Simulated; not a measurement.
# Charge state +1 of Sc_Si in SiC (P6_3mc), part 2 of 2

One charge state (+1) of a substitutional impurity in SiC (P6_3mc), run in a cell of 108 host atoms with 1 Si taken out and 1 Sc put in.

Plane-wave PAW DFT, r2SCAN; relaxation and single points of a defect supercell at fixed charge in a uniform background.

So far: Set-up; Relaxation, r2SCAN.

## Step 2: Relaxation, r2SCAN (continued)

Level of this step: plane-wave PAW DFT, r2SCAN; relaxation of all atoms of a defect supercell at fixed charge in a uniform background; PAW set soft_1.

The steps of the relaxation:

| step | energy less that of the first step (eV) | largest force component (eV/Å) |
| --- | --- | --- |
| 1 | 0.0000 | 7.5709 |
| 2 | -4.5430 | 2.5733 |
| 3 | -5.6578 | 0.3310 |
| 4 | -5.6761 | 0.2415 |
| 5 | -5.6809 | 0.2571 |
| 6 | -5.6906 | 0.0734 |
| 7 | -5.6932 | 0.1004 |
| 8 | -5.6966 | 0.0628 |
| 9 | -5.6580 | 0.5266 |
| 10 | -5.6981 | 0.0316 |
| 11 | -5.6985 | 0.0126 |

Relaxation step 9 was tried and not accepted.

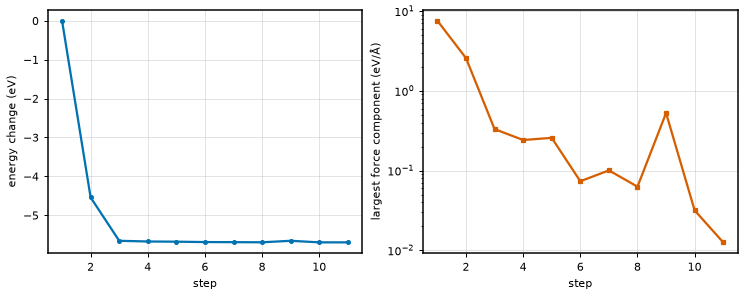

Energy and largest force along the relaxation.

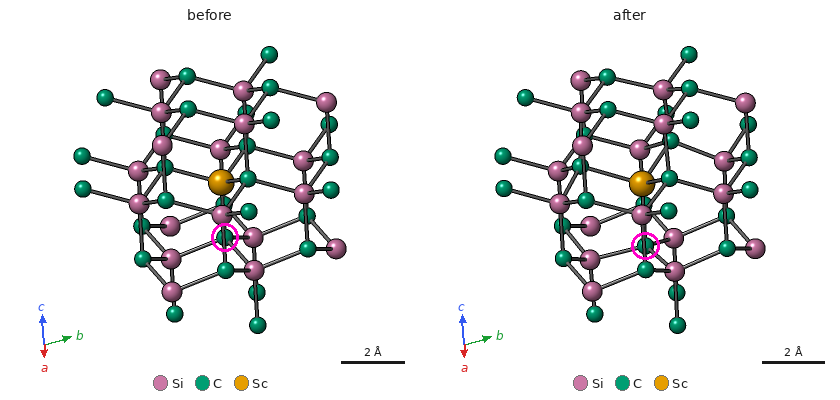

Before and after: the atoms that start within 5 Å of the centre. C104, which moves most, is ringed if it is among them.

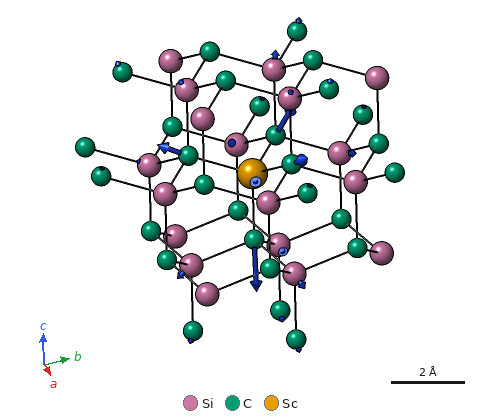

Displacements in the relaxation from the typed sites near the centre, exaggerated, the mean shift taken out; the longest in the cell stands for 0.30 Å.

The atoms that moved most (Å, from the sites as typed, ahead of the random displacement, the mean shift of all atoms taken out):

| atom | dx | dy | dz | length |
| --- | --- | --- | --- | --- |
| C104 | -0.007 | 0.006 | -0.305 | 0.305 |
| C71 | -0.237 | 0.139 | 0.103 | 0.293 |
| C59 | 0.007 | -0.158 | 0.070 | 0.173 |
| C107 | 0.120 | 0.062 | 0.060 | 0.148 |
| Sc101 | -0.077 | 0.027 | -0.070 | 0.107 |
| Si62 | -0.048 | 0.030 | -0.053 | 0.078 |
| Si63 | -0.015 | 0.010 | 0.064 | 0.067 |
| Si98 | 0.041 | 0.028 | -0.043 | 0.066 |

The largest force component ends at 0.0126 eV/Å, within the tolerance of 0.02 eV/Å. The energy fell by 5.70 eV, counted from the randomly displaced start.

Neighbours of Sc101 at the end:

| atom | distance (Å) |
| --- | --- |
| C107 | 2.109 |
| C59 | 2.110 |
| C104 | 2.130 |
| C71 | 2.130 |
| Si62 | 3.056 |
| Si65 | 3.059 |
| Si77 | 3.072 |
| Si53 | 3.086 |
| Si50 | 3.106 |
| Si5 | 3.107 |
| Si98 | 3.122 |
| Si89 | 3.143 |

## Step 3: Single point on the relaxed structure

Defect states can disperse in a cell of this size, so the energy is taken again at a 2×2×2 shifted mesh, on the relaxed structure. This run also reports how far each state near the gap is spread, and the spin density at the nuclei.

The sampling is now a 2×2×2 shifted mesh.

Contents of qp1_M2.point/input.yaml:

```yaml
crystal:
  checkpoint: "../qp1_M2.relax.run"
  host: checkpoint
total_charge: 1
basis:
  ecutwfc: 500
  xc_grid: 2
hamiltonian:
  xc: r2scan
  pseudopotentials: { kind: paw, paw: { folder: soft_1 } }
kpoints:
  mp_grid: { grid: [2, 2, 2], shift: [0.5, 0.5, 0.5] }
magnetization:
  spin_polarized: true
  initial_magnetization: 2
  spin_locking: { lock_magnetization: hard }
scf:
  occupations: { method: fermi_dirac, width: 0.01 }
  max_iter: 60
output:
  forces: true
  eigenvalues: true
  charged_corrections:
    epsilon: [7.09, 7.09, 7.35]
    static_epsilon: [10.43, 10.43, 10.95]
    defect_position: [0.666667, 0.666667, 0.499722]
  eigenstates: { localisation: true }
  populations: true
  efg: {}
checkpoint:
  read: "../qp1_M2.relax.run"
  write: "../qp1_M2.point.run"
  compress: false
  write_wavefunctions: false
  write_every: 100000
```

Command:

```sh
dft run input.yaml --threads 4 --pin off --max-ram 15073MiB --backend cpu --events-out ev --progress --plain --runs-dir out
```

Numbers of over 12 decimals in the logs are rounded to 6 here.

Output:

```text
[...]
crystal.checkpoint: the structure is that of <dir>, a `relax` run, at its step 11: its result, under r2scan at a charge of 1 e; 108 atoms read, 0 with a starting moment; crystal.structure_sha256 for this input is
[...]
Crystal: 108 atoms, lattice volume = 1116.095 Å³
Basis set: ecut = 500 eV, 28399 PW (Γ), exchange–correlation on 144×144×240 points (8 copies of the dense FFT grid, shifted against one another)
Bands: 328, of which v1, the nominal top of the filled ones, is band 219 counted from 1 (218 counted from 0)
Symmetry: 1 space group operations
[...]
k-points: 4 of 8 (time reversal used)
[...]
Stability of the state it starts from, as read at its close in the collinear treatment: not read, because the mixer in use, unlike msr1, does not test its closes by its own steps (another_mixer); its run was given moments
Starting moments: Σ|m| = 2 μB on 108 of 108 sites; this step starts from the density that it was given
[...]
SCF iter  16: F=-49639.900360 eV  HF=-49639.900360 eV  |F-HF|=1.86e-9  |Δ(HF+E_count)|=   1.60e-8  Δρ=5.40e-7 (↑3.91e-7 ↓5.40e-7)  dr2=9.23e-9  dr2_τ=6.71e-11  dr2_m=4.05e-10  M=2.000 μB ∫|m|=2.282 μB  ethr=8.61e-12  ⟨swp⟩=3.5  Hψ=6158  notcnv=0
SCF 1 converged in 16 iterations: F = -49639.900360 eV  dr2 = 9.23e-9
[...]
this state was not tested for a lower state beside it, because the mixer in use, unlike msr1, does not test its closes by its own steps (another_mixer; see scf.mixing.algorithm and scf.lower_state_search)
SCF converged after 16 iterations
Magnetization: 2.0000 μB (220.0000 up, 218.0000 down)
Absolute magnetization: 2.2870 μB (∫|ρ↑−ρ↓|, with the PAW one-centre terms)
[...]
Per-site moments (μB) at R_I (Å): [(5.2699158304151964e-5, 0.775505), (-0.000190726, 0.776044), (-0.000302218, 0.776162), [... 105 left out ...]
Free energy (F): -49639.900360 eV
[...]
Internal energy: -49639.896145 eV  (E = F + TS)
E sigma→0 (E₀):  -49639.898253 eV
Entropy (-TS):   -0.004215 eV (-0.039 meV/atom)
Fermi energy:    9.498898 (↑ 10.728849, ↓ 9.498891) eV
[...]
--- Forces (eV/Å), atoms counted from 1 ---
  atom   1  Si     0.03177054    -0.00971201     0.00771318
  atom   2  Si    -0.04974365     0.03879082     0.04673296
  [... 2 atoms left out ...]
  atom   5  Si    -0.08418148    -0.04611323    -0.05992237
  [... 23 atoms left out ...]
  atom  29  Si     0.07783978     0.04623876    -0.03821367
  [... 23 atoms left out ...]
  atom  53  Si     0.00856091     0.11504785    -0.08358923
  [... 5 atoms left out ...]
  atom  59  C     -0.11488111    -0.13786740     0.00845690
  [... 11 atoms left out ...]
  atom  71  C      0.02090881    -0.01753400     0.03306968
  [... 17 atoms left out ...]
  atom  89  Si    -0.00989816    -0.07043264    -0.04182424
  [... 9 atoms left out ...]
  atom  99  Si    -0.03006562     0.02247920    -0.00227455
  [... 1 atom left out ...]
  atom 101  Sc     0.04642681    -0.00525568     0.03258333
  [... 2 atoms left out ...]
  atom 104  C      0.11285143    -0.07924128     0.10322376
  [... 2 atoms left out ...]
  atom 107  C      0.03210343     0.18328642     0.02582803
  [... 1 atom left out ...]
  max |Σ_I F_I| component: 2.92e-2 eV/Å
--- PAW observables at the nuclei: V_zz in 10²¹ V/m², potentials from the cell's mean, atoms counted from 1 ---
  [... 8 lines on atoms farther from the defect left out ...]
  atom   5  Si V_zz =    -0.695272   η = 0.9716   by run symmetry: allowed
            electrostatic potential = -1361.573744 V   contact ρ = 12850.600818 e/Å³   contact ρ_s (e/Å³): all electrons -0.059589, valence -0.056725
  [... 46 lines on atoms farther from the defect left out ...]
  atom  29  Si V_zz =    -1.059822   η = 0.2219   by run symmetry: allowed
[...]
atom  53  Si V_zz =    -0.746763   η = 0.7467   by run symmetry: allowed
[...]
atom  59  C  V_zz =    -0.654120   η = 0.1690   by run symmetry: allowed
[...]
atom  71  C  V_zz =    +1.222915   η = 0.0524   by run symmetry: allowed
[...]
atom  89  Si V_zz =    -1.082529   η = 0.4605   by run symmetry: allowed
[...]
atom  99  Si V_zz =    -0.595240   η = 0.1729   by run symmetry: allowed
[...]
atom 101  Sc V_zz =    +1.186807   η = 0.2847   by run symmetry: allowed
[...]
atom 104  C  V_zz =    +1.079870   η = 0.0812   by run symmetry: allowed
[...]
atom 107  C  V_zz =    -0.941082   η = 0.1150   by run symmetry: allowed
[...]
F Makov-Payne    = n/a  (the rows are of the electrons' constant alone; dft place-levels tells what screens the charge)
[...]
--- Band table (eV; the first three rows and the last of 8) ---
[...]
[... further k-points left out ...]
--- Löwdin populations: 108 sites ---
  site symbol       q [e]    m [muB]
     0     Si      2.9250    -0.0014
     1     Si      2.9275    -0.0008
  [... 2 atoms left out ...]
     4     Si      2.9461    -0.0040
  [... 23 atoms left out ...]
    28     Si      2.9423    -0.0035
  [... 23 atoms left out ...]
    52     Si      2.9473    -0.0057
  [... 5 atoms left out ...]
    58      C      4.9592     0.1451
  [... 11 atoms left out ...]
    70      C      4.8750     0.4004
  [... 17 atoms left out ...]
    88     Si      2.9421    -0.0054
  [... 9 atoms left out ...]
    98     Si      2.9404    -0.0050
  [... 1 atom left out ...]
   100     Sc      9.9914     0.2433
  [... 2 atoms left out ...]
   103      C      4.8826     0.3830
  [... 2 atoms left out ...]
   106      C      4.9707     0.1035
  [... 1 atom left out ...]
  spilling = 0.009936 (of n_electrons = 438.000000)
```

Run time: 11 min. Hardware: 4 threads of Arm Neoverse V1, shared host; peak memory 9.3 GiB; 41 min of CPU time.

Under r2SCAN at a 2×2×2 shifted mesh the largest force component on this structure is 0.28 eV/Å, so it isn't at rest in these settings.

States next to the filling edge at the first k-point, on the run's own zero (eigenstates.tsv). The participation number counts the atoms that a state is spread over, of 108; bands count from 0.

| spin | band | energy (eV) | occupation | participation | largest share on | share |
| --- | --- | --- | --- | --- | --- | --- |
| down | 212 | 8.813 | 1.00 | 71.7 | C59 | 0.03 |
| down | 213 | 8.899 | 1.00 | 73.8 | C107 | 0.03 |
| down | 214 | 9.007 | 1.00 | 73.5 | C107 | 0.03 |
| down | 215 | 9.043 | 1.00 | 66.3 | C59 | 0.04 |
| down | 216 | 9.143 | 1.00 | 36.4 | C107 | 0.10 |
| down | 217 | 9.199 | 1.00 | 59.1 | C107 | 0.06 |
| down | 218 | 9.616 | 0.00 | 12.6 | C104 | 0.20 |
| down | 219 | 9.791 | 0.00 | 9.5 | C71 | 0.24 |
| down | 220 | 12.225 | 0.00 | 58.4 | Sc101 | 0.08 |
| down | 221 | 12.293 | 0.00 | 86.0 | Sc101 | 0.05 |
| down | 222 | 12.540 | 0.00 | 56.7 | Sc101 | 0.09 |
| up | 214 | 8.875 | 1.00 | 65.8 | C59 | 0.05 |
| up | 215 | 8.936 | 1.00 | 46.5 | C107 | 0.08 |
| up | 216 | 9.033 | 1.00 | 65.3 | C107 | 0.04 |
| up | 217 | 9.056 | 1.00 | 45.4 | C107 | 0.08 |
| up | 218 | 9.122 | 1.00 | 38.3 | C59 | 0.08 |
| up | 219 | 9.222 | 1.00 | 75.2 | C104 | 0.03 |
| up | 220 | 12.187 | 0.00 | 48.7 | Sc101 | 0.10 |
| up | 221 | 12.265 | 0.00 | 79.1 | Sc101 | 0.06 |
| up | 222 | 12.507 | 0.00 | 40.4 | Sc101 | 0.13 |
| up | 223 | 12.526 | 0.00 | 62.0 | Sc101 | 0.08 |
| up | 224 | 12.726 | 0.00 | 60.6 | Sc101 | 0.09 |

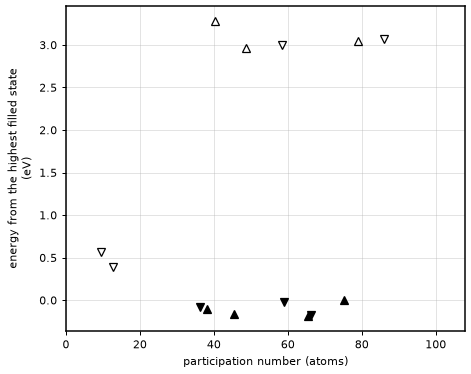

States next to the filling edge at the first k-point: energy against spread. Filled marks are occupied, open marks empty; triangles up and down are the spins.

Valence electrons by atom (Löwdin), nearest atoms first, with the excess over far atoms of the same element, which can also hold differences between inequivalent host sites (the log counts sites from 0):

| atom | distance from the centre (Å) | electrons | excess |
| --- | --- | --- | --- |
| Sc101 | 0.11 | 9.991 | - |
| C107 | 2.03 | 4.971 | -0.001 |
| C59 | 2.05 | 4.959 | -0.012 |
| C71 | 2.18 | 4.875 | -0.096 |
| C104 | 2.21 | 4.883 | -0.089 |
| Si29 | 3.07 | 2.942 | 0.008 |
| Si89 | 3.08 | 2.942 | 0.008 |
| Si5 | 3.09 | 2.946 | 0.012 |

The largest moments in the atoms' spheres: C71 0.24, C104 0.23, Sc101 0.15, C59 0.09, C47 0.07, C107 0.06 μB.

Contact couplings A = (2/3) μ0 ge μB gN μN ρs / (2S h), for each element's most abundant magnetic isotope:

| atom | isotope | distance from the centre (Å) | contact spin density (e/Å³) | A (MHz) |
| --- | --- | --- | --- | --- |
| Sc101 | 45Sc | 0.11 | 0.416 | 33.5 |
| C71 | 13C | 2.18 | 0.298 | 24.8 |
| C104 | 13C | 2.21 | 0.268 | 22.3 |
| Si65 | 29Si | 3.14 | -0.178 | 11.7 |
| Si77 | 29Si | 3.14 | -0.175 | 11.5 |
| Si63 | 29Si | 3.14 | -0.157 | 10.3 |
| Si98 | 29Si | 3.15 | -0.150 | 9.9 |
| Si50 | 29Si | 3.15 | -0.149 | 9.8 |
| Si62 | 29Si | 3.17 | -0.147 | 9.7 |
| C59 | 13C | 2.05 | 0.0791 | 6.6 |

From the caveats of place-levels on the r2SCAN run of this state at a 2×2×2 shifted mesh, each cut to its opening words:

- charge +1 (2 μB): it parts from the run at its places by a charge that spreads by about 1.7 Å along one vector (1.4 Å or more is wide), by its potential at epsilon [7.09, 7.09, [...]
- charge +1 (2 μB): a band-filling correction moves a carrier to the host's band edge, which changes its energy by -0.073 eV
- charge +1 (2 μB): the host's ions (past the first shell or, of a walk that freed a part, those that it held) aren't shown at rest: they stand up to 0.074 Å off their sites, 1.94 [...]
- charge +1 (2 μB): flagged: stability check not made

## Step 4: What came out

```
charge                                                                 : +1
total moment                                                           : 2.00 μB, locked in the input
energy gained in the first finished relaxation of this state as set up : 5.70 eV, from the randomly displaced start
largest displacement from the ideal sites                              : 0.30 Å
neighbours of Sc101                                                    : C 2.11, C 2.11, C 2.13, C 2.13, Si 3.06, Si 3.06, Si 3.07, Si 3.09, Si 3.11, Si 3.11 Å
move of Sc101 off its site                                             : 0.11 Å
states at the filling edge                                             : filled in part
largest moment in an atom's sphere                                     : 0.24 μB on C71; 1 other comes within a tenth of that
```

At charge +1 the cell relaxes by 5.70 eV from its start (a figure that depends in part on that start) in its first finished relaxation; after the last one (r2SCAN) atoms stand up to 0.30 Å from the ideal sites. place-levels (r2SCAN) holds charge +1 at 2 μB (lowest) and 0 μB (0.12 eV over the lowest), and puts (+1/0) at -0.11 eV (with band filling) above the valence top, with a gap of 2.37 eV. The energy fell by 5.699 eV from the randomly displaced start; against the sites as typed, C104 ends farthest off, by 0.30 Å, once the mean shift is taken out. Against a neutral run at the same places, place-levels reads the difference in charge as wide (1.65 Å where it is widest against the cell, wide from 1.39 Å); the carrier so read can be that of either run. Under r2SCAN at a 2×2×2 shifted mesh, some levels at the filling edge are filled in part, under a smearing of 0.01 eV. Under r2SCAN at a 2×2×2 shifted mesh, the place-levels run that reads this state adds a band-filling term of -0.07 eV, which it does where it finds carriers beyond a band edge of the host. Under r2SCAN the spin or a carrier reads as spread out; as far as it is, those hyperfine couplings shrink as the cell grows and aren't those of a centre alone. Keep in mind: r2SCAN makes the gap too small and tends to spread out bound carriers; force components of up to 0.28 eV/Å remain in a run at the final settings.

[Logs are printed without paths, hosts, clocks, repeated set-up lines and the standing remarks that a program may print on its own settings, such as how far it seeks lower states.]

[Hosts, paths, dates, database ids (printed as entryN), source tags and the programs' standing remarks are cut or masked in the printed files.]

[A defect's name tells the site on which it was built; relaxed atoms can leave that site.]

[For some hosts the program warned that the k-mesh of the response run may be too coarse for force constants and the static dielectric constant; such warnings are not shown here.]
